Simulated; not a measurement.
# Ga_Al in AlN (P6_3mc), charge +1

Wanted: the geometry of Ga_Al at charge +1 in AlN (P6_3mc), and the states that it brings. We take a cell of 72 host atoms with 1 Al taken out and 1 Ga put in.

Calculated with an electronic-structure code; plane-wave PAW DFT, r2SCAN; relaxation and single points of a defect supercell at fixed charge in a uniform background.

## Step 1: Set-up

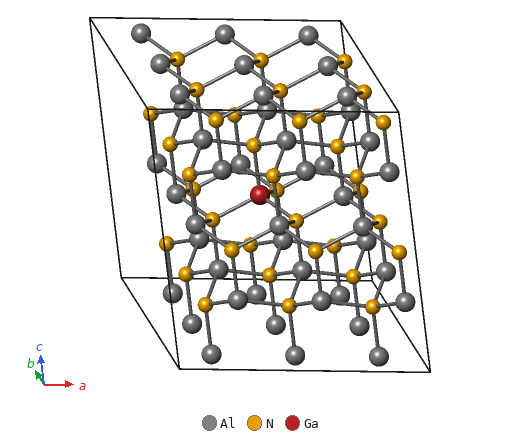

The starting structure, seen from a free direction (aluminium grey, nitrogen orange, gallium red). Some periodic images of atoms are drawn too.

The cell holds 72 atoms: 35 Al, 36 N and 1 Ga. Cell: a = 9.320 Å, b = 9.320 Å, c = 9.956 Å, α = 90.0°, β = 90.0°, γ = 120.0°. It derives from AlN (space group P6_3mc). Nearest the centre at fractional (0.444, 0.556, 0.500): Ga34 at 0.00 Å, N11 at 1.89 Å, N43 at 1.89 Å, N35 at 1.89 Å, N40 at 1.90 Å, Al9 at 3.07 Å, Al13 at 3.07 Å, Al41 at 3.07 Å. The cell carries charge +1.

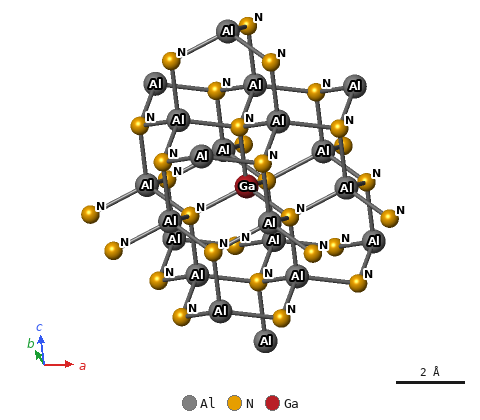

The atoms within 5 Å of the centre.

As a file:

```xyz
72
Lattice="9.3196 0.0000 0.0000 -4.6598 8.0710 0.0000 0.0000 0.0000 9.9565" Properties=species:S:1:pos:R:3 pbc="T T T"
Al    1.5533    0.8968    2.4852
Al    0.0000    1.7936    4.9743
N     1.5533    0.8968    4.3848
N     0.0000    1.7936    1.8957
Al    1.5533    0.8968    7.4634
Al    0.0000    1.7936    9.9525
N     1.5533    0.8968    9.3631
N     0.0000    1.7936    6.8739
Al    0.0000    3.5871    2.4852
Al   -1.5533    4.4839    4.9743
N     0.0000    3.5871    4.3848
N    -1.5533    4.4839    1.8957
Al    0.0000    3.5871    7.4634
Al   -1.5533    4.4839    9.9525
N     0.0000    3.5871    9.3631
N    -1.5533    4.4839    6.8739
Al   -1.5533    6.2774    2.4852
Al   -3.1065    7.1742    4.9743
N    -1.5533    6.2774    4.3848
N    -3.1065    7.1742    1.8957
Al   -1.5533    6.2774    7.4634
Al   -3.1065    7.1742    9.9525
N    -1.5533    6.2774    9.3631
N    -3.1065    7.1742    6.8739
Al    4.6598    0.8968    2.4852
Al    3.1065    1.7936    4.9743
N     4.6598    0.8968    4.3848
N     3.1065    1.7936    1.8957
Al    4.6598    0.8968    7.4634
Al    3.1065    1.7936    9.9525
N     4.6598    0.8968    9.3631
N     3.1065    1.7936    6.8739
Al    3.1065    3.5871    2.4852
Ga    1.5533    4.4839    4.9743
N     3.1065    3.5871    4.3848
N     1.5533    4.4839    1.8957
Al    3.1065    3.5871    7.4634
Al    1.5533    4.4839    9.9525
N     3.1065    3.5871    9.3631
N     1.5533    4.4839    6.8739
Al    1.5533    6.2774    2.4852
Al    0.0000    7.1742    4.9743
N     1.5533    6.2774    4.3848
N     0.0000    7.1742    1.8957
Al    1.5533    6.2774    7.4634
Al    0.0000    7.1742    9.9525
N     1.5533    6.2774    9.3631
N     0.0000    7.1742    6.8739
Al    7.7663    0.8968    2.4852
Al    6.2130    1.7936    4.9743
N     7.7663    0.8968    4.3848
N     6.2130    1.7936    1.8957
Al    7.7663    0.8968    7.4634
Al    6.2130    1.7936    9.9525
N     7.7663    0.8968    9.3631
N     6.2130    1.7936    6.8739
Al    6.2130    3.5871    2.4852
Al    4.6598    4.4839    4.9743
N     6.2130    3.5871    4.3848
N     4.6598    4.4839    1.8957
Al    6.2130    3.5871    7.4634
Al    4.6598    4.4839    9.9525
N     6.2130    3.5871    9.3631
N     4.6598    4.4839    6.8739
Al    4.6598    6.2774    2.4852
Al    3.1065    7.1742    4.9743
N     4.6598    6.2774    4.3848
N     3.1065    7.1742    1.8957
Al    4.6598    6.2774    7.4634
Al    3.1065    7.1742    9.9525
N     4.6598    6.2774    9.3631
N     3.1065    7.1742    6.8739
```

The host's dielectric constants go in as inputs: (4.49, 4.49, 4.72) for the electrons alone, (8.15, 8.15, 9.65) with the ions, computed on the host (DFPT, PBEsol, on the r2SCAN cell), and a cell off the functional's own equilibrium shifts the ionic part.

The cell's shortest repeat is 9.3 Å.

The run is spin-polarised, with the moment locked to 1 μB.

## Step 2: Relaxing the atoms, r2SCAN

Each atom starts 0.05 Å or so off its site in a random direction: a symmetric start keeps its symmetry, and would miss off-centre moves and Jahn–Teller distortions. Forces are taken at one point at (¼, ¼, ¼). The cell holds 1 electron fewer than the neutral one, with a uniform background that keeps it neutral on the whole. The electron count is odd, so at least one spin is unpaired; this run locks the moment at 1 μB.

Contents of qp1_M1.relax/input.yaml:

```yaml
crystal:
  lattice:
    - [9.31956554, 9.0e-08, 0.0]
    - [-4.65978284, 8.07098046, 0.0]
    - [0.0, 0.0, 9.95647772]
  atoms:
    - { symbol: Al, position: [0.22222222, 0.11111111, 0.24960167] }
    - { symbol: Al, position: [0.11111111, 0.22222222, 0.49960167] }
    - { symbol: "N", position: [0.22222222, 0.11111111, 0.44039833] }
    - { symbol: "N", position: [0.11111111, 0.22222222, 0.19039833] }
    - { symbol: Al, position: [0.22222222, 0.11111111, 0.74960167] }
    - { symbol: Al, position: [0.11111111, 0.22222222, 0.99960167] }
    - { symbol: "N", position: [0.22222222, 0.11111111, 0.94039833] }
    - { symbol: "N", position: [0.11111111, 0.22222222, 0.69039833] }
    - { symbol: Al, position: [0.22222222, 0.44444444, 0.24960167] }
    - { symbol: Al, position: [0.11111111, 0.55555556, 0.49960167] }
    - { symbol: "N", position: [0.22222222, 0.44444444, 0.44039833] }
    - { symbol: "N", position: [0.11111111, 0.55555556, 0.19039833] }
    - { symbol: Al, position: [0.22222222, 0.44444444, 0.74960167] }
    - { symbol: Al, position: [0.11111111, 0.55555556, 0.99960167] }
    - { symbol: "N", position: [0.22222222, 0.44444444, 0.94039833] }
    - { symbol: "N", position: [0.11111111, 0.55555556, 0.69039833] }
    - { symbol: Al, position: [0.22222222, 0.77777778, 0.24960167] }
    - { symbol: Al, position: [0.11111111, 0.88888889, 0.49960167] }
    - { symbol: "N", position: [0.22222222, 0.77777778, 0.44039833] }
    - { symbol: "N", position: [0.11111111, 0.88888889, 0.19039833] }
    - { symbol: Al, position: [0.22222222, 0.77777778, 0.74960167] }
    - { symbol: Al, position: [0.11111111, 0.88888889, 0.99960167] }
    - { symbol: "N", position: [0.22222222, 0.77777778, 0.94039833] }
    - { symbol: "N", position: [0.11111111, 0.88888889, 0.69039833] }
    - { symbol: Al, position: [0.55555556, 0.11111111, 0.24960167] }
    - { symbol: Al, position: [0.44444444, 0.22222222, 0.49960167] }
    - { symbol: "N", position: [0.55555556, 0.11111111, 0.44039833] }
    - { symbol: "N", position: [0.44444444, 0.22222222, 0.19039833] }
    - { symbol: Al, position: [0.55555556, 0.11111111, 0.74960167] }
    - { symbol: Al, position: [0.44444444, 0.22222222, 0.99960167] }
    - { symbol: "N", position: [0.55555556, 0.11111111, 0.94039833] }
    - { symbol: "N", position: [0.44444444, 0.22222222, 0.69039833] }
    - { symbol: Al, position: [0.55555556, 0.44444444, 0.24960167] }
    - { symbol: Ga, position: [0.44444444, 0.55555556, 0.49960167] }
    - { symbol: "N", position: [0.55555556, 0.44444444, 0.44039833] }
    - { symbol: "N", position: [0.44444444, 0.55555556, 0.19039833] }
    - { symbol: Al, position: [0.55555556, 0.44444444, 0.74960167] }
    - { symbol: Al, position: [0.44444444, 0.55555556, 0.99960167] }
    - { symbol: "N", position: [0.55555556, 0.44444444, 0.94039833] }
    - { symbol: "N", position: [0.44444444, 0.55555556, 0.69039833] }
    - { symbol: Al, position: [0.55555556, 0.77777778, 0.24960167] }
    - { symbol: Al, position: [0.44444444, 0.88888889, 0.49960167] }
    - { symbol: "N", position: [0.55555556, 0.77777778, 0.44039833] }
    - { symbol: "N", position: [0.44444444, 0.88888889, 0.19039833] }
    - { symbol: Al, position: [0.55555556, 0.77777778, 0.74960167] }
    - { symbol: Al, position: [0.44444444, 0.88888889, 0.99960167] }
    - { symbol: "N", position: [0.55555556, 0.77777778, 0.94039833] }
    - { symbol: "N", position: [0.44444444, 0.88888889, 0.69039833] }
    - { symbol: Al, position: [0.88888889, 0.11111111, 0.24960167] }
    - { symbol: Al, position: [0.77777778, 0.22222222, 0.49960167] }
    - { symbol: "N", position: [0.88888889, 0.11111111, 0.44039833] }
    - { symbol: "N", position: [0.77777778, 0.22222222, 0.19039833] }
    - { symbol: Al, position: [0.88888889, 0.11111111, 0.74960167] }
    - { symbol: Al, position: [0.77777778, 0.22222222, 0.99960167] }
    - { symbol: "N", position: [0.88888889, 0.11111111, 0.94039833] }
    - { symbol: "N", position: [0.77777778, 0.22222222, 0.69039833] }
    - { symbol: Al, position: [0.88888889, 0.44444444, 0.24960167] }
    - { symbol: Al, position: [0.77777778, 0.55555556, 0.49960167] }
    - { symbol: "N", position: [0.88888889, 0.44444444, 0.44039833] }
    - { symbol: "N", position: [0.77777778, 0.55555556, 0.19039833] }
    - { symbol: Al, position: [0.88888889, 0.44444444, 0.74960167] }
    - { symbol: Al, position: [0.77777778, 0.55555556, 0.99960167] }
    - { symbol: "N", position: [0.88888889, 0.44444444, 0.94039833] }
    - { symbol: "N", position: [0.77777778, 0.55555556, 0.69039833] }
    - { symbol: Al, position: [0.88888889, 0.77777778, 0.24960167] }
    - { symbol: Al, position: [0.77777778, 0.88888889, 0.49960167] }
    - { symbol: "N", position: [0.88888889, 0.77777778, 0.44039833] }
    - { symbol: "N", position: [0.77777778, 0.88888889, 0.19039833] }
    - { symbol: Al, position: [0.88888889, 0.77777778, 0.74960167] }
    - { symbol: Al, position: [0.77777778, 0.88888889, 0.99960167] }
    - { symbol: "N", position: [0.88888889, 0.77777778, 0.94039833] }
    - { symbol: "N", position: [0.77777778, 0.88888889, 0.69039833] }
  host:
    repeats: [3, 3, 2]
    atoms:
      - { symbol: Al, position: [0.66666667, 0.33333333, 0.49920333] }
      - { symbol: Al, position: [0.33333333, 0.66666667, 0.99920333] }
      - { symbol: "N", position: [0.66666667, 0.33333333, 0.88079667] }
      - { symbol: "N", position: [0.33333333, 0.66666667, 0.38079667] }
total_charge: 1
basis:
  ecutwfc: 500
  xc_grid: 2
hamiltonian:
  xc: r2scan
  pseudopotentials: { kind: paw, paw: { folder: soft_1 } }
kpoints:
  mp_grid: { grid: [1, 1, 1], shift: [0.25, 0.25, 0.25] }
magnetization:
  spin_polarized: true
  initial_magnetization: 1
  spin_locking: { lock_magnetization: hard }
scf:
  occupations: { method: fixed }
  max_iter: 100
output:
  forces: true
  charged_corrections:
    epsilon: [4.49, 4.49, 4.72]
    static_epsilon: [8.15, 8.15, 9.65]
    defect_position: [0.444444, 0.555556, 0.499602]
relax:
  f_tol: 0.02
  max_steps: 80
  random_displacement: { amplitude: 0.05, seed: 367 }
checkpoint:
  write: "../qp1_M1.relax.run"
  compress: false
  write_wavefunctions: true
  write_every: 100000
```

On the command line:

```bash
> dft run input.yaml --threads 4 --pin off --max-ram 7536MiB --backend cpu --events-out ev --progress --plain --runs-dir out
```

Numbers of over 12 decimals in the logs are rounded to 6 here.

Log:

```text
[... repeated set-up lines and file paths are left out, and long positions are rounded to six places ...]
Warning: This run holds its total moment fixed (magnetization.spin_locking.lock_magnetization: hard) and mixes its density by anderson or broyden (scf.mixing.algorithm, typed or taken by auto). [...]
Engine: dft, aarch64-unknown-linux-gnu
Pseudopotentials: kind: paw
Pseudopotential: Al, paw, valence charge 3, recommended cutoff 500 eV (meta_gga), soft_1/Al.paw
Pseudopotential: N, paw, valence charge 5, recommended cutoff 500 eV (meta_gga), soft_1/N.paw
Pseudopotential: Ga, paw, valence charge 13, recommended cutoff 500 eV (meta_gga), soft_1/Ga.paw
Functional definition: r2SCAN
  parameter k0 = 0.174
  parameter k1 = 0.065
  parameter a1 = 4.9479
  exchange = r2scan_x(k0 = k0, k1 = k1, a1 = a1)
  correlation = r2scan_c
Crystal: 72 atoms, lattice volume = 748.907 Å³
Basis set: ecut = 500 eV, 18913 PW (Γ), exchange–correlation on 144×144×150 points (8 copies of the dense FFT grid, shifted against one another)
Bands: 221, of which v1, the nominal top of the filled ones, is band 149 counted from 1 (148 counted from 0)
Symmetry: 1 space group operations
k-points: 1
Non-local potential: Al, projectors of the file, l = 0: 2, l = 1: 2, l = 2: 1
Non-local potential: N, projectors of the file, l = 0: 2, l = 1: 2, l = 2: 1
Non-local potential: Ga, projectors of the file, l = 0: 2, l = 1: 2, l = 2: 3, l = 3: 1
PAW form: soft (Blöchl's): semilocal exchange-correlation on the pseudo side does not see the compensation charge
PAW frozen core: Al, regenerated for the run's functional (the file was generated under x = pbe(κ = 0.804, μ = 0.219515), c = pbe(β = 0.066725))
PAW frozen core: N, regenerated for the run's functional (the file was generated under x = pbe(κ = 0.804, μ = 0.219515), c = pbe(β = 0.066725))
PAW frozen core: Ga, regenerated for the run's functional (the file was generated under x = pbe(κ = 0.804, μ = 0.219515), c = pbe(β = 0.066725))
PAW one-centre angular grid: Al, 302 points (default); XC on 160 Gauss nodes
PAW one-centre angular grid: N, 302 points (default); XC on 160 Gauss nodes
PAW one-centre angular grid: Ga, 590 points (default); XC on 160 Gauss nodes
Initial density: superposition of atomic densities (chi_scale 0.1, normalization cell, long waves kept (reshape's long-wave potential 0.23 eV rms))
Starting moments: Σ|m| = 1 μB on 72 of 72 sites
Initial wavefunctions: pseudopotential atomic-orbital guess
Functional: x = r2scan, c = r2scan; τ floored in thin density (d = 2e-4 eV/Å³)
SCF iter   1: F=—  HF=-36718.130248 eV  |F-HF|=—  |Δ(HF+E_count)|=         —  Δρ=6.97e-2 (↑6.97e-2 ↓6.88e-2)  dr2=1.73e2  dr2_τ=4.86e0  dr2_m=9.13e-2  M=1.000 μB ∫|m|=1.004 μB  β_m=1.20  ethr=3.10e-3  ⟨swp⟩=6.0  Hψ=1506  notcnv=0  defer=132
preconditioner: auto → Resta (q_TF=auto, 2.339 Å⁻¹)  ε∞=3.3  [insulator: Δε(μ)=0.109 eV  Ē_g=15.589 eV  n_scr=162 (ndim 8)  ℏωp=23.4 eV  f_vac=0.000  ε∞_Penn≈3.3]
spin=Collinear: Resta preconditioning applied to the charge; magnetization (m = ρ↑ − ρ↓) channel mixes plain (no charge-response kernel on spin).
SCF iter   2: F=—  HF=-36682.961046 eV  |F-HF|=—  |Δ(HF+E_count)|=    3.52e1  Δρ=3.60e-2 (↑3.60e-2 ↓3.58e-2)  dr2=4.68e1  dr2_τ=3.84e-1  dr2_m=6.98e-3  M=1.000 μB ∫|m|=1.144 μB  β_m=1.20  ethr=3.10e-3  ⟨swp⟩=3.0  Hψ=772  notcnv=0  defer=140  κ⁻¹=1.0e0(r=1)
SCF iter   3: F=—  HF=-36678.208772 eV  |F-HF|=—  |Δ(HF+E_count)|=    4.75e0  Δρ=1.83e-2 (↑1.77e-2 ↓1.83e-2)  dr2=6.21e0  dr2_τ=6.36e-2  dr2_m=3.14e-2  M=1.000 μB ∫|m|=1.266 μB  β_m=1.20  ethr=3.10e-3  ⟨swp⟩=3.0  Hψ=855  notcnv=0  defer=136  κ⁻¹=6.2e-2(r=2)
SCF iter   4: F=—  HF=-36678.674332 eV  |F-HF|=—  |Δ(HF+E_count)|=   4.66e-1  Δρ=1.22e-2 (↑1.22e-2 ↓1.20e-2)  dr2=2.26e0  dr2_τ=3.31e-2  dr2_m=3.30e-3  M=1.000 μB ∫|m|=1.208 μB  β_m=1.20  ethr=2.09e-3  ⟨swp⟩=2.5  Hψ=505  notcnv=0  defer=139  κ⁻¹=9.7e-3(r=3)
[...]
Magnetization: 1.0000 μB (149.0000 up, 148.0000 down)
Absolute magnetization: 1.1802 μB (∫|ρ↑−ρ↓|, with the PAW one-centre terms)
Spin contamination: 0.0010 ħ² per cell (⟨S²⟩ above its minimum at these occupations)
Per-site moments (μB) at R_I (Å): [(0.000181063, 0.777116), (0.000156157, 0.776155), (0.018069, 0.776789), [... 69 left out ...]
Free energy (F): -36681.191115 eV
Harris-Foulkes:  -36681.191115 eV  (|F-HF|=5.68e-9)
Internal energy: -36681.191115 eV  (E = F + TS)
E sigma→0 (E₀):  -36681.191115 eV
Fermi energy:    6.704239 (↑ 6.704239, ↓ 6.681708) eV
--- Per-component energies (eV) ---
  E_band       = 360.772522
  E_kinetic    = 5746.687033
  E_local      = -9653.712839  (includes V_loc(G=0)·N_el)
  E_nonlocal   = 1472.972867
  E_hartree    = 4066.229880
  E_xc         = -3476.767448
  E_vxc        = -4253.024259  (∫ρ·V_xc dr)
  E_paw        = -23314.474543  (= ΣΔE_a)
  E_vpaw       = -1311.883625  (= ΣTr[D̂ρ^β])
  E_aug_tail   = 0.000486  (compensation charges beyond the density's cutoff)
  E_vtau       = 227.272811  (kinetic-family band-sum trace: ∫τ·v_τ [+ j·A + Jᵃ·Aᵃ] dr)
  E_ewald      = -11518.305370
  E_core_change = -3.821182  (= ΣΔE_core)
  E_smearing   = -0.000000  (= −TS)
  E_closure    = 0.000000  (closes the sum)
  E_deformation_potential = 17.312076  (in the stress; not in F)
  Σ components = -36681.191115   (vs F -36681.191115, Δ=0.00e0)
--- Forces (eV/Å), atoms counted from 1 ---
  atom   1  Al     0.00331860     0.00139362    -0.01389698
  atom   2  Al     0.00697473     0.00881398    -0.00113838
  [... 6 atoms left out ...]
  atom   9  Al    -0.00219614    -0.00322717    -0.00141049
  [... 1 atom left out ...]
  atom  11  N     -0.00001569     0.00297342    -0.00246091
  [... 1 atom left out ...]
  atom  13  Al     0.00531273     0.00660048     0.01038643
  [... 19 atoms left out ...]
  atom  33  Al     0.00077092    -0.00298229     0.00667612
  atom  34  Ga    -0.00040723     0.00055683     0.01074696
  atom  35  N     -0.00051403    -0.00825674    -0.00266981
  [... 4 atoms left out ...]
  atom  40  N     -0.00164380    -0.00416054    -0.00445674
  atom  41  Al    -0.01053974    -0.01360623    -0.00934969
  [... 1 atom left out ...]
  atom  43  N      0.00298629     0.00993471     0.00743182
  [... 1 atom left out ...]
  atom  45  Al    -0.00899170    -0.00122670    -0.00015275
  [... 27 atoms left out ...]
  max |Σ_I F_I| component: 8.43e-3 eV/Å
--- Charged-cell corrections in eV (Makov–Payne, q = +1.000 e, ε = [8.150, 8.150, 9.650]) ---
  F (periodic)     = -36681.191115  (uncorrected; the corrections below are reported, never added to it)
  E_corr1          = +0.262777  (monopole, q²α_M/2ε̄L, of the cell on which ε is isotropic)
  F Makov-Payne    = -36680.928337  (F + E_corr1; no measured alignment; for a localised charge, not one spread in a band: unchecked)
  no potential alignment in this run, which stands beside a crystal: run the host's input off dft write-host-input, and read the two finished runs by dft place-levels (neither reads a slab, a wire or a sheet, whose cell leaves a vacuum)
--- Band table (eV) ---
  k-point 0 ↑: bands = ["-8.7278", "-8.4227", "-8.3882", "-8.2971", [... 213 left out ...] "17.8357", "17.8489", "17.8834", "17.9062"]
  k-point 0 ↓: bands = ["-8.6892", "-8.3812", "-8.3525", "-8.2559", [... 213 left out ...] "17.8485", "17.8613", "17.8976", "17.9234"]
--- Relaxed structure (5 steps of the walk, 5 accepted, 0 SCFs on fresh bases) ---
  F+E_penalty+E_count = -36681.19111482 eV   max|allowed force component| = 1.724e-2 eV/Å
  atoms:
    - { symbol: Al, position: [0.221604, 0.110562, 0.249254] }
    - { symbol: Al, position: [0.109686, 0.220522, 0.499352] }
    [... 6 atoms left out ...]
    - { symbol: Al, position: [0.220968, 0.443508, 0.247992] }
    [... 1 atom left out ...]
    - { symbol: N, position: [0.216555, 0.441591, 0.438949] }
    [... 1 atom left out ...]
    - { symbol: Al, position: [0.220020, 0.443092, 0.750053] }
    [... 19 atoms left out ...]
    - { symbol: Al, position: [0.555011, 0.443641, 0.247853] }
    - { symbol: Ga, position: [0.443751, 0.555279, 0.499237] }
    - { symbol: N, position: [0.557645, 0.442021, 0.439026] }
    [... 4 atoms left out ...]
    - { symbol: N, position: [0.444461, 0.555326, 0.696372] }
    - { symbol: Al, position: [0.555493, 0.777941, 0.247895] }
    [... 1 atom left out ...]
    - { symbol: N, position: [0.557930, 0.783046, 0.438957] }
    [... 1 atom left out ...]
    - { symbol: Al, position: [0.556138, 0.779066, 0.750465] }
    [... 27 atoms left out ...]
[key lines of the parts left out:]
SCF converged after 2 iterations
```

The job ended after 3 min (4 threads of Arm Neoverse V1, shared host; peak memory 2.7 GiB; 12 min of CPU time).

Step by step:

```csv
step,energy less that of the first step (eV),largest force component (eV/Å)
1,0.0000,2.0512
2,-1.5754,1.0101
3,-2.3244,0.0912
4,-2.3275,0.0172
5,-2.3275,0.0172
```

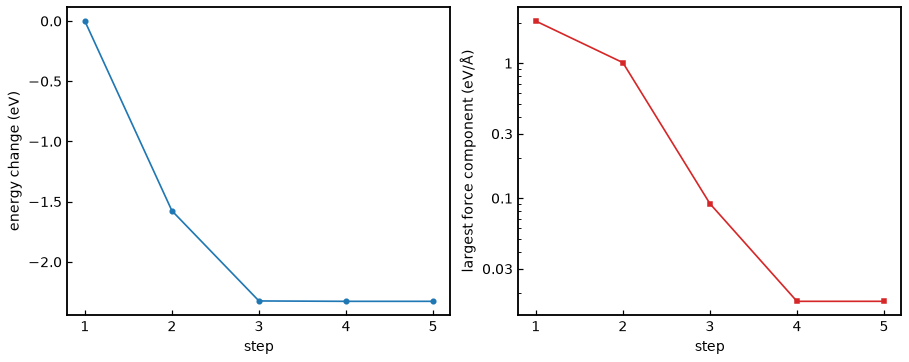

Energy and largest force along the relaxation.

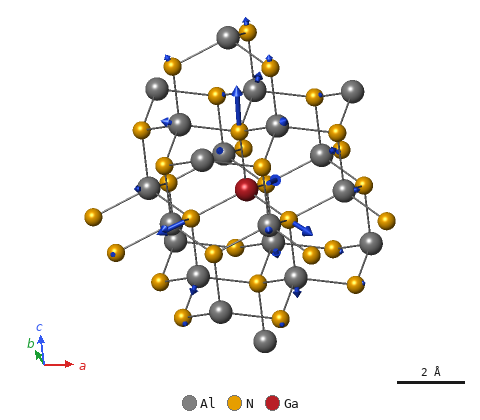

Displacements in the relaxation from the typed sites near the centre, exaggerated, the mean shift taken out; the longest in the cell stands for 0.06 Å.

The atoms that moved most (Å, from the sites as typed, ahead of the random displacement, the mean shift of all atoms taken out):

```csv
atom,dx,dy,dz,length
N40,0.003,0.001,0.062,0.062
N43,0.000,0.045,-0.012,0.047
N11,-0.037,-0.021,-0.012,0.044
N35,0.033,-0.017,-0.012,0.039
Al45,0.002,0.013,0.011,0.017
Al13,-0.012,-0.009,0.007,0.016
Al33,0.001,-0.004,-0.015,0.016
Al9,-0.005,-0.005,-0.014,0.016
```

The largest force component ends at 0.0172 eV/Å, within the tolerance of 0.02 eV/Å. The energy fell by 2.33 eV, counted from the randomly displaced start.

Neighbours of Ga34 at the end:

```csv
atom,distance (Å)
N35,1.929
N11,1.929
N43,1.934
N40,1.963
N36,3.074
Al9,3.081
Al41,3.081
Al13,3.082
Al33,3.082
Al37,3.085
Al45,3.085
Al10,3.113
Al42,3.115
Al2,3.117
Al58,3.118
Al26,3.119
```

[end of part 1 of 2]

[Logs are printed without paths, hosts, clocks, repeated set-up lines and the standing remarks that a program may print on its own settings, such as how far it seeks lower states.]

[Hosts, paths, dates, database ids (printed as entryN), source tags and the programs' standing remarks are cut or masked in the printed files.]

[A defect's name tells the site on which it was built; relaxed atoms can leave that site.]

[For some hosts the program warned that the k-mesh of the response run may be too coarse for force constants and the static dielectric constant; such warnings are not shown here.]
